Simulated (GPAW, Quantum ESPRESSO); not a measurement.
# The O K edge of HfPbO₃ by two programs

HfPbO₃ (space group Pm3̄m, No. 221), a = 4.155 Å. The O K edge was computed twice with LDA with a full core hole: with PAW and sums over empty bands in GPAW, and with a continued fraction in Quantum ESPRESSO's XSpectra. Each curve is scaled to a mean of 1 over the first 20 eV and counts energy from its own lowest empty level.

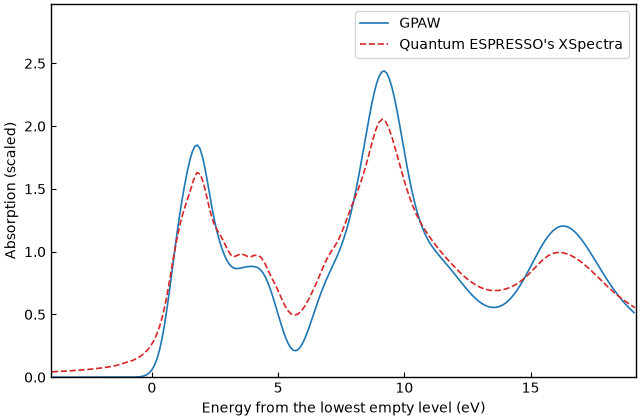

The main maxima stand at 1.8 eV, 9.2 eV and 16.3 eV in GPAW and at 1.8 eV, 9.1 eV and 16.1 eV in Quantum ESPRESSO's XSpectra. Over the window the curves differ by 7 % of the greatest height (root mean square). The broadenings aren't the same: a Gaussian of 0.9 eV full width that widens to 3.5 eV at 25 eV in GPAW, a Lorentzian of 0.4 eV half width that widens to 1.75 eV at 25 eV in Quantum ESPRESSO's XSpectra. The holes repeat every 5.9 Å, close enough that they may still act on each other. At the upper end the intensity may be too low, as the partial waves used there are incomplete. The cell is a computed one, so distances may differ a little from measured ones.

Measured cost of the runs behind these results (LDA, HfPbO3), all on 4 MPI ranks of Arm Neoverse V1, shared host:

| program | run | atoms | k-mesh | cutoff | core hole | wall time |
| --- | --- | --- | --- | --- | --- | --- |
| Quantum ESPRESSO's pw.x | SCF | 5 | 7×7×7 | 50 Ry | – | 26 s |
| Quantum ESPRESSO's pw.x | SCF | 10 | 4×4×4 | 50 Ry | FCH | 67 s |
| Quantum ESPRESSO's xspectra.x | absorption spectrum | 10 | 6×6×6 | 50 Ry | FCH | 4.5 min |

Each time is that of one step. Some steps read the files of earlier runs, which need not all be listed here.

[This study's Quantum ESPRESSO runs used version 7.5.]
